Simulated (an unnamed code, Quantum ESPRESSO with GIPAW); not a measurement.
# 19F and 45Sc NMR of ScF3, calculated

The task is to compute the NMR parameters of ScF3 site by site.

Main program and level: Quantum ESPRESSO with GIPAW 8.0dev (patched build); DFT, PBEsol, plane-wave PAW (pslibrary 1.0.0 recipes), scalar-relativistic, GIPAW; a patched development version of the program.

**1. The structure**

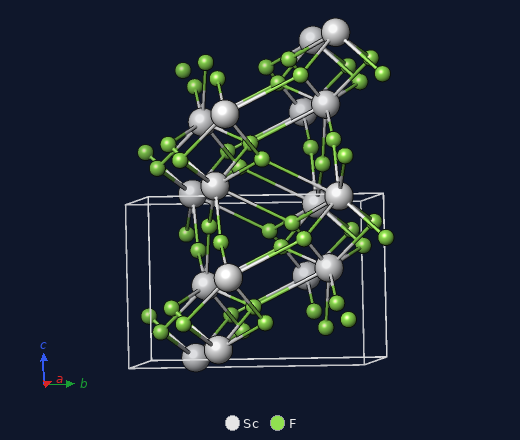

Start, viewed slightly off an axis; scandium white, fluorine green. 2×1×2 cells are drawn. Bonds to atoms that aren't drawn are left out.

As a file:

```cif
data_structure
_symmetry_space_group_name_H-M 'Pnma'
_symmetry_Int_Tables_number 62
_cell_length_a 5.4716
_cell_length_b 6.9661
_cell_length_c 4.8152
_cell_angle_alpha 90.000
_cell_angle_beta 90.000
_cell_angle_gamma 90.000
_cell_volume 183.53
loop_
_atom_site_label
_atom_site_type_symbol
_atom_site_symmetry_multiplicity
_atom_site_Wyckoff_symbol
_atom_site_fract_x
_atom_site_fract_y
_atom_site_fract_z
_atom_site_occupancy
Sc1 Sc 4 c 0.36771 0.25000 0.04272 1
F1 F 8 d 0.85182 0.57564 0.68942 1
F2 F 4 c 0.43508 0.75000 0.31195 1
```

The cell is a computed entry of the Materials Project; it need not be the form that is stable at ambient conditions.

This structure had its atoms relaxed beforehand (DFT, PBEsol, plane-wave PAW (pslibrary 1.0.0 recipes), Quantum ESPRESSO with GIPAW), starting from the database entry, since shieldings follow bond lengths closely.

**2. Self-consistent run**

GIPAW is a response on top of the ground state, so the wavefunctions come first. Their errors pass straight into the induced current, hence the tight threshold. No empty states are asked for: the response is solved without them. The mesh has a spacing of 0.44 Å⁻¹ at most. The PAW files were made with ld1.x from the pslibrary 1.0.0 recipes, with GIPAW reconstruction switched on (the recipe of F slightly mended, as the packaged one fails to give a sound file).

File run_scf.py:

```python
from ase import Atoms
from ase.calculators.espresso import Espresso, EspressoProfile

atoms = Atoms(
    ['Sc', 'Sc', 'Sc', 'Sc', 'F', 'F', 'F', 'F', 'F', 'F', 'F', 'F', 'F', 'F', 'F', 'F'],
    cell=[
        [5.47159800, 0.00000000, 0.00000000],
        [0.00000000, 6.96614400, 0.00000000],
        [0.00000000, 0.00000000, 4.81515500],
    ],
    scaled_positions=[
        [0.36771061, 0.25000000, 0.04271684],
        [0.13228939, 0.75000000, 0.54271684],
        [0.86771061, 0.25000000, 0.45728316],
        [0.63228939, 0.75000000, 0.95728316],
        [0.85182335, 0.57563808, 0.68941579],
        [0.64817665, 0.42436192, 0.18941579],
        [0.35182335, 0.92436192, 0.81058421],
        [0.14817665, 0.07563808, 0.31058421],
        [0.43508409, 0.75000000, 0.31195010],
        [0.06491591, 0.25000000, 0.81195010],
        [0.93508409, 0.75000000, 0.18804990],
        [0.56491591, 0.25000000, 0.68804990],
        [0.85182335, 0.92436192, 0.68941579],
        [0.64817665, 0.07563808, 0.18941579],
        [0.35182335, 0.57563808, 0.81058421],
        [0.14817665, 0.42436192, 0.31058421],
    ],
    pbc=True,
)
atoms.calc = Espresso(
    profile=EspressoProfile(command='mpirun -np 4 pw.x -nk 4', pseudo_dir='./'),
    pseudopotentials={
        'Sc': 'Sc.pbesol-spn-kjpaw_psl.1.0.0-gipaw.UPF',
        'F': 'F.pbesol-n-kjpaw_psl.1.0.0-gipaw.UPF',
    },
    input_data={
        'control': {'calculation': 'scf', 'prefix': 'x', 'outdir': './tmp/'},
        'system': {'ecutwfc': 60, 'ecutrho': 410, 'nbnd': 64},
        'electrons': {'conv_thr': 1.0e-10, 'mixing_beta': 0.7, 'electron_maxstep': 100},
    },
    kpts=(3, 3, 3),
    koffset=(1, 1, 1),
)
print('energy', atoms.get_potential_energy(), 'eV')
```

ASE writes espresso.pwi from it and starts pw.x, whose log goes to espresso.pwo.

Run with:

```console
$ python run_scf.py
```

Log:

```text
Warning: card &CELL ignored
Warning: card &FCP ignored
Warning: card &RISM ignored

     using ibrav=0 with symmetry is DISCOURAGED, use correct ibrav instead

     bravais-lattice index     =            0
     lattice parameter (alat)  =      10.3398  a.u.
     unit-cell volume          =    1238.5499 (a.u.)^3
     number of atoms/cell      =           16
     number of atomic types    =            2
     number of electrons       =       128.00
     number of Kohn-Sham states=           64
     kinetic-energy cutoff     =      60.0000  Ry
     charge density cutoff     =     410.0000  Ry
     scf convergence threshold =      1.0E-10
     mixing beta               =       0.7000
     number of iterations used =            8  plain     mixing
     Exchange-correlation= SLA-PW-PSX-PSC
                           (   1   4  10   8   0   0   0)
[...]
Sc               11.00    44.95591     Sc( 1.00)
     F                 7.00    18.99840     F ( 1.00)

      8 Sym. Ops., with inversion, found ( 6 have fractional translation)
[...]
number of k points=     8
[...]
Dense  grid:   173789 G-vectors     FFT dimensions: (  72,  90,  60)

     Smooth grid:    77751 G-vectors     FFT dimensions: (  54,  72,  48)

     Check: negative core charge=   -0.000009

     Initial potential from superposition of free atoms

     starting charge     127.9904, renormalised to     128.0000
     Starting wfcs are   88 randomized atomic wfcs

     Self-consistent Calculation

     iteration #  1     ecut=    60.00 Ry     beta= 0.70
     Davidson diagonalization with overlap
     ethr =  1.00E-02,  avg # of iterations =  1.0

     total energy              =   -1327.08408253 Ry
     estimated scf accuracy    <       2.37631912 Ry

     iteration #  2     ecut=    60.00 Ry     beta= 0.70
     Davidson diagonalization with overlap
     ethr =  1.86E-03,  avg # of iterations =  6.5

     total energy              =   -1327.68528301 Ry
     estimated scf accuracy    <       3.58844928 Ry

     iteration #  3     ecut=    60.00 Ry     beta= 0.70
     Davidson diagonalization with overlap
     ethr =  1.86E-03,  avg # of iterations =  2.6

     total energy              =   -1327.93721024 Ry
     estimated scf accuracy    <       0.41836986 Ry

[...]
total energy              =   -1328.41257595 Ry
[...]
iteration # 24     ecut=    60.00 Ry     beta= 0.70
     Davidson diagonalization with overlap
     ethr =  1.42E-12,  avg # of iterations =  5.0

     total energy              =   -1328.41257595 Ry
     estimated scf accuracy    <          7.3E-10 Ry

     iteration # 25     ecut=    60.00 Ry     beta= 0.70
     Davidson diagonalization with overlap
     ethr =  5.74E-13,  avg # of iterations =  6.0

     End of self-consistent calculation
     [one-electron energies left out]

!    total energy              =   -1328.41257595 Ry
     total all-electron energy =     -8499.643323 Ry
     estimated scf accuracy    <          2.6E-11 Ry

     The total energy is the sum of the following terms:
     one-electron contribution =    -367.54395510 Ry
     hartree contribution      =     254.96891775 Ry
     xc contribution           =    -182.81822793 Ry
     ewald contribution        =    -670.01153289 Ry
     one-center paw contrib.   =    -363.00777778 Ry

     convergence has been achieved in  25 iterations
[...]
JOB DONE.
```

The job ended after 2.4 min (4 MPI ranks of Arm Neoverse V1, shared host; peak memory 1.4 GiB; 9.5 min of CPU time).

It converged in 25 cycles to an estimated accuracy of 3e-11 Ry, on 8 irreducible k-points.

**3. Magnetic response**

The job finds the current that a weak uniform field induces (applied as a long wave, q_gipaw) and the field that this current makes at each nucleus. On atoms with p or d valence electrons much of the paramagnetic part arises close to the nucleus, where the PAW partial waves rebuild the true states. pawproj makes the reconstruction use the PAW data sets' own projectors.

File nmr.in:

```
&inputgipaw
  job = 'nmr'
  prefix = 'x'
  tmp_dir = './tmp/'
  restart_mode = 'from_scratch'
  verbosity = 'low'
  q_gipaw = 0.01
  spline_ps = .true.
  conv_threshold = 1.0d-11
  use_nmr_macroscopic_shape = .false.
  pawproj(1) = .true.
  pawproj(2) = .true.
/
```

Run with:

```console
$ mpirun -np 4 gipaw.x -in nmr.in > nmr.out
```

Log:

```text
[banner, memory and clock lines left out]
[a note of our patched build left out]

     Parallelizing q-star over 1 images

     IMPORTANT: XC functional enforced from input :
     Exchange-correlation= PBESOL
                           (   1   4  10   8   0   0   0)
     Any further DFT definition will be discarded
     Please, verify this is what you really want

     Check: negative core charge=   -0.000009
[...]
alpha_pv=     92.9690 eV

     spline_ps is .false., expect some extrapolation errors

     q-space interpolation up to    72.00 Rydberg

     GIPAW job: nmr
     NMR macroscopic correction: no
[...]
Computing the magnetic susceptibility     isolve=0    ethr=  0.1000E-10
     Starting from scratch
     k-point #    1 of     8      pool #  1    cpu time:       1.7
[...]
End of magnetic susceptibility calculation

     f-sum rule (1st term):
          -114.3279          0.0000          0.0000
             0.0000       -114.5011          0.0000
             0.0000          0.0000       -114.4250

     f-sum rule (2nd term):
            -5.8543          0.0000          0.0000
             0.0000         -5.6838          0.0000
             0.0000          0.0000         -5.7571

     f-sum rule (should be  -120.1418):
          -120.1822          0.0000          0.0000
             0.0000       -120.1849          0.0000
             0.0000          0.0000       -120.1821

[... susceptibilities left out ...]
     Contributions to the NMR chemical shifts: -------------------------------

     Macroscopic shape contribution in ppm:                    0.00
             0.0000          0.0000          0.0000
             0.0000          0.0000          0.0000
             0.0000          0.0000          0.0000

     Core contribution in ppm:

     Atom  1  Sc  pos: (  0.367711  0.318287  0.037592)  core sigma:        1336.06
     Atom  2  Sc  pos: (  0.132289  0.954860  0.477606)  core sigma:        1336.06
     Atom  3  Sc  pos: (  0.867711  0.318287  0.402422)  core sigma:        1336.06
     Atom  4  Sc  pos: (  0.632289  0.954860  0.842435)  core sigma:        1336.06
     Atom  5  F   pos: (  0.851823  0.732871  0.606705)  core sigma:         305.83
     Atom  6  F   pos: (  0.648177  0.540275  0.166691)  core sigma:         305.83
     Atom  7  F   pos: (  0.351823  1.176848  0.713336)  core sigma:         305.83
     Atom  8  F   pos: (  0.148177  0.096298  0.273323)  core sigma:         305.83
     Atom  9  F   pos: (  0.435084  0.954860  0.274525)  core sigma:         305.83
     Atom 10  F   pos: (  0.064916  0.318287  0.714538)  core sigma:         305.83
     Atom 11  F   pos: (  0.935084  0.954860  0.165489)  core sigma:         305.83
     Atom 12  F   pos: (  0.564916  0.318287  0.605503)  core sigma:         305.83
     Atom 13  F   pos: (  0.851823  1.176848  0.606705)  core sigma:         305.83
     Atom 14  F   pos: (  0.648177  0.096298  0.166691)  core sigma:         305.83
     Atom 15  F   pos: (  0.351823  0.732871  0.713336)  core sigma:         305.83
     Atom 16  F   pos: (  0.148177  0.540275  0.273323)  core sigma:         305.83

     Bare contribution in ppm:

     Atom  1  Sc  pos: (  0.367711  0.318287  0.037592)  bare sigma:          20.08
[...]
Atom  2  Sc  pos: (  0.132289  0.954860  0.477606)  bare sigma:          20.08
[...]
Atom  3  Sc  pos: (  0.867711  0.318287  0.402422)  bare sigma:          20.08
[...]
Atom  4  Sc  pos: (  0.632289  0.954860  0.842435)  bare sigma:          20.08
[...]
Atom  5  F   pos: (  0.851823  0.732871  0.606705)  bare sigma:          49.65
[...]
Atom  6  F   pos: (  0.648177  0.540275  0.166691)  bare sigma:          49.65
[...]
Atom  7  F   pos: (  0.351823  1.176848  0.713336)  bare sigma:          49.65
[...]
Atom  8  F   pos: (  0.148177  0.096298  0.273323)  bare sigma:          49.65
[...]
Atom  9  F   pos: (  0.435084  0.954860  0.274525)  bare sigma:          38.07
[...]
Atom 10  F   pos: (  0.064916  0.318287  0.714538)  bare sigma:          38.07
[...]
Atom 11  F   pos: (  0.935084  0.954860  0.165489)  bare sigma:          38.07
[...]
Atom 12  F   pos: (  0.564916  0.318287  0.605503)  bare sigma:          38.07
[...]
Atom 13  F   pos: (  0.851823  1.176848  0.606705)  bare sigma:          49.65
[...]
Atom 14  F   pos: (  0.648177  0.096298  0.166691)  bare sigma:          49.65
[...]
Atom 15  F   pos: (  0.351823  0.732871  0.713336)  bare sigma:          49.65
[...]
Atom 16  F   pos: (  0.148177  0.540275  0.273323)  bare sigma:          49.65
[...]
Diamagnetic contribution in ppm:

     Atom  1  Sc  pos: (  0.367711  0.318287  0.037592)  dia sigma:          -9.54
[...]
Atom  2  Sc  pos: (  0.132289  0.954860  0.477606)  dia sigma:          -9.54
[...]
Atom  3  Sc  pos: (  0.867711  0.318287  0.402422)  dia sigma:          -9.54
[...]
Atom 16  F   pos: (  0.148177  0.540275  0.273323)  para sigma:           8.02
[...]
Paramagnetic US occ-occ contribution in ppm:

     Atom  1  Sc  pos: (  0.367711  0.318287  0.037592)  para_oo sigma:          -5.39
[...]
Atom  2  Sc  pos: (  0.132289  0.954860  0.477606)  para_oo sigma:          -5.39
[...]
Atom  3  Sc  pos: (  0.867711  0.318287  0.402422)  para_oo sigma:          -5.39
[...]
Atom  4  Sc  pos: (  0.632289  0.954860  0.842435)  para_oo sigma:          -5.39
[...]
Atom  5  F   pos: (  0.851823  0.732871  0.606705)  para_oo sigma:           2.75
[...]
Atom  6  F   pos: (  0.648177  0.540275  0.166691)  para_oo sigma:           2.75
[...]
Atom  7  F   pos: (  0.351823  1.176848  0.713336)  para_oo sigma:           2.75
[...]
Atom  8  F   pos: (  0.148177  0.096298  0.273323)  para_oo sigma:           2.75
[...]
Atom  9  F   pos: (  0.435084  0.954860  0.274525)  para_oo sigma:           4.23
[...]
Atom 10  F   pos: (  0.064916  0.318287  0.714538)  para_oo sigma:           4.23
[...]
Atom 11  F   pos: (  0.935084  0.954860  0.165489)  para_oo sigma:           4.23
[...]
Atom 12  F   pos: (  0.564916  0.318287  0.605503)  para_oo sigma:           4.23
[...]
Atom 13  F   pos: (  0.851823  1.176848  0.606705)  para_oo sigma:           2.75
[...]
Atom 14  F   pos: (  0.648177  0.096298  0.166691)  para_oo sigma:           2.75
[...]
Atom 15  F   pos: (  0.351823  0.732871  0.713336)  para_oo sigma:           2.75
[...]
Atom 16  F   pos: (  0.148177  0.540275  0.273323)  para_oo sigma:           2.75
[...]
Paramagnetic US L_R Q_R contribution in ppm:

     Atom  1  Sc  pos: (  0.367711  0.318287  0.037592)  para_lq sigma:        -378.78
[...]
Atom  2  Sc  pos: (  0.132289  0.954860  0.477606)  para_lq sigma:        -378.78
[...]
Atom  3  Sc  pos: (  0.867711  0.318287  0.402422)  para_lq sigma:        -378.78
[...]
Atom  4  Sc  pos: (  0.632289  0.954860  0.842435)  para_lq sigma:        -378.78
[...]
Atom  5  F   pos: (  0.851823  0.732871  0.606705)  para_lq sigma:        -329.59
[...]
Atom  6  F   pos: (  0.648177  0.540275  0.166691)  para_lq sigma:        -329.59
[...]
Atom  7  F   pos: (  0.351823  1.176848  0.713336)  para_lq sigma:        -329.59
[...]
Atom  8  F   pos: (  0.148177  0.096298  0.273323)  para_lq sigma:        -329.59
[...]
Atom  9  F   pos: (  0.435084  0.954860  0.274525)  para_lq sigma:        -329.80
[...]
Atom 10  F   pos: (  0.064916  0.318287  0.714538)  para_lq sigma:        -329.80
[...]
Atom 11  F   pos: (  0.935084  0.954860  0.165489)  para_lq sigma:        -329.80
[...]
Atom 12  F   pos: (  0.564916  0.318287  0.605503)  para_lq sigma:        -329.80
[...]
Atom 13  F   pos: (  0.851823  1.176848  0.606705)  para_lq sigma:        -329.59
[...]
Atom 14  F   pos: (  0.648177  0.096298  0.166691)  para_lq sigma:        -329.59
[...]
Atom 15  F   pos: (  0.351823  0.732871  0.713336)  para_lq sigma:        -329.59
[...]
Atom 16  F   pos: (  0.148177  0.540275  0.273323)  para_lq sigma:        -329.59
[...]
Total NMR chemical shifts in ppm: ---------------------------------------
     (adopting the Simpson convention for anisotropy and asymmetry)-----------

     Atom  1  Sc  pos: (  0.367711  0.318287  0.037592)  Total sigma:         832.52
           886.5572          0.0000          8.8242
             0.0000        762.4510          0.0000
            26.0255         -0.0000        848.5513

     Sc      1    anisotropy:   -105.10    eta:    0.7359
[...]
Atom  2  Sc  pos: (  0.132289  0.954860  0.477606)  Total sigma:         832.52
[... its tensor is left out ...]
     Atom  3  Sc  pos: (  0.867711  0.318287  0.402422)  Total sigma:         832.52
[... its tensor is left out ...]
     Atom  4  Sc  pos: (  0.632289  0.954860  0.842435)  Total sigma:         832.52
[... its tensor is left out ...]
     Atom  5  F   pos: (  0.851823  0.732871  0.606705)  Total sigma:          79.78
            89.3274         27.7009        -49.2717
            23.9273         67.1222          4.6935
           -44.0628          6.6045         82.8907

     F       5    anisotropy:     84.91    eta:    0.8677
[...]
Atom  6  F   pos: (  0.648177  0.540275  0.166691)  Total sigma:          79.78
[... its tensor is left out ...]
     Atom  7  F   pos: (  0.351823  1.176848  0.713336)  Total sigma:          79.78
[... its tensor is left out ...]
     Atom  8  F   pos: (  0.148177  0.096298  0.273323)  Total sigma:          79.78
[... its tensor is left out ...]
     Atom  9  F   pos: (  0.435084  0.954860  0.274525)  Total sigma:          17.37
            75.4741          0.0000       -231.7940
             0.0000       -103.2045         -0.0000
          -216.9610         -0.0000         79.8453

     F       9    anisotropy:    427.01    eta:    0.1529
[...]
Atom 10  F   pos: (  0.064916  0.318287  0.714538)  Total sigma:          17.37
[... its tensor is left out ...]
     Atom 11  F   pos: (  0.935084  0.954860  0.165489)  Total sigma:          17.37
[... its tensor is left out ...]
     Atom 12  F   pos: (  0.564916  0.318287  0.605503)  Total sigma:          17.37
[... its tensor is left out ...]
     Atom 13  F   pos: (  0.851823  1.176848  0.606705)  Total sigma:          79.78
[... its tensor is left out ...]
     Atom 14  F   pos: (  0.648177  0.096298  0.166691)  Total sigma:          79.78
[... its tensor is left out ...]
     Atom 15  F   pos: (  0.351823  0.732871  0.713336)  Total sigma:          79.78
[... its tensor is left out ...]
     Atom 16  F   pos: (  0.148177  0.540275  0.273323)  Total sigma:          79.78
[... its tensor is left out ...]
```

Wall time 22 min (4 MPI ranks); peak memory 0.72 GiB.

The f-sum rule is met to 0.043 of 120.1 (0.04 %). Converged shieldings require that this miss be small, but a small miss does not prove them.

From the symmetric part of each tensor, with principal values σ11 ≤ σ22 ≤ σ33: σ_iso is their mean, the span is σ33 − σ11 and the skew 3(σ_iso − σ22)/span. (gipaw.x prints an anisotropy in another convention.)

| site | atom no. | atoms in cell | σ_iso (ppm) | span (ppm) | skew |
| --- | --- | --- | --- | --- | --- |
| Sc | 1 | 4 | 833 | 131 | -0.21 |
| F(1) | 5 | 8 | 79.8 | 109.5 | 0.10 |
| F(2) | 9 | 4 | 17.4 | 448.8 | 0.81 |

The macroscopic shape term is switched off. For a spherical sample the valence susceptibility of this run would add about 6 ppm to every site, a rough estimate, since the susceptibility converges slowly and lacks part of the PAW terms. Differences within the crystal don't depend on it, but shieldings of different compounds can't be compared to better than a few ppm without it.

In this run the largest span is that of F(2) (site symmetry m), with principal values -146.7, -103.2 and 302.0 ppm.

How the isotropic values are made up (ppm). The core part is that of the free atom's core; bare is the current of the smooth valence states; the last two are what the PAW spheres add to the diamagnetic and the paramagnetic current:

| site | core | bare | reconstruction, dia | reconstruction, para |
| --- | --- | --- | --- | --- |
| Sc | 1336.1 | 20.1 | -9.5 | -514.1 |
| F(1) | 305.8 | 49.7 | 43.1 | -318.8 |
| F(2) | 305.8 | 38.1 | 43.3 | -369.8 |

[end of part 1 of 2]

[Banner, clock, file and message-heading lines were taken out of the pw.x and gipaw.x logs.]

[Logs are printed without paths, hosts, clocks, repeated set-up lines and the standing remarks that a program may print on its own settings, such as how far it seeks lower states.]

[Hosts, paths, dates, database ids (printed as entryN), source tags and the programs' standing remarks are cut or masked in the printed files.]

[Where no reference line passes its bar on scatter, no shift is given, so a measured shift of this compound may stand uncompared.]
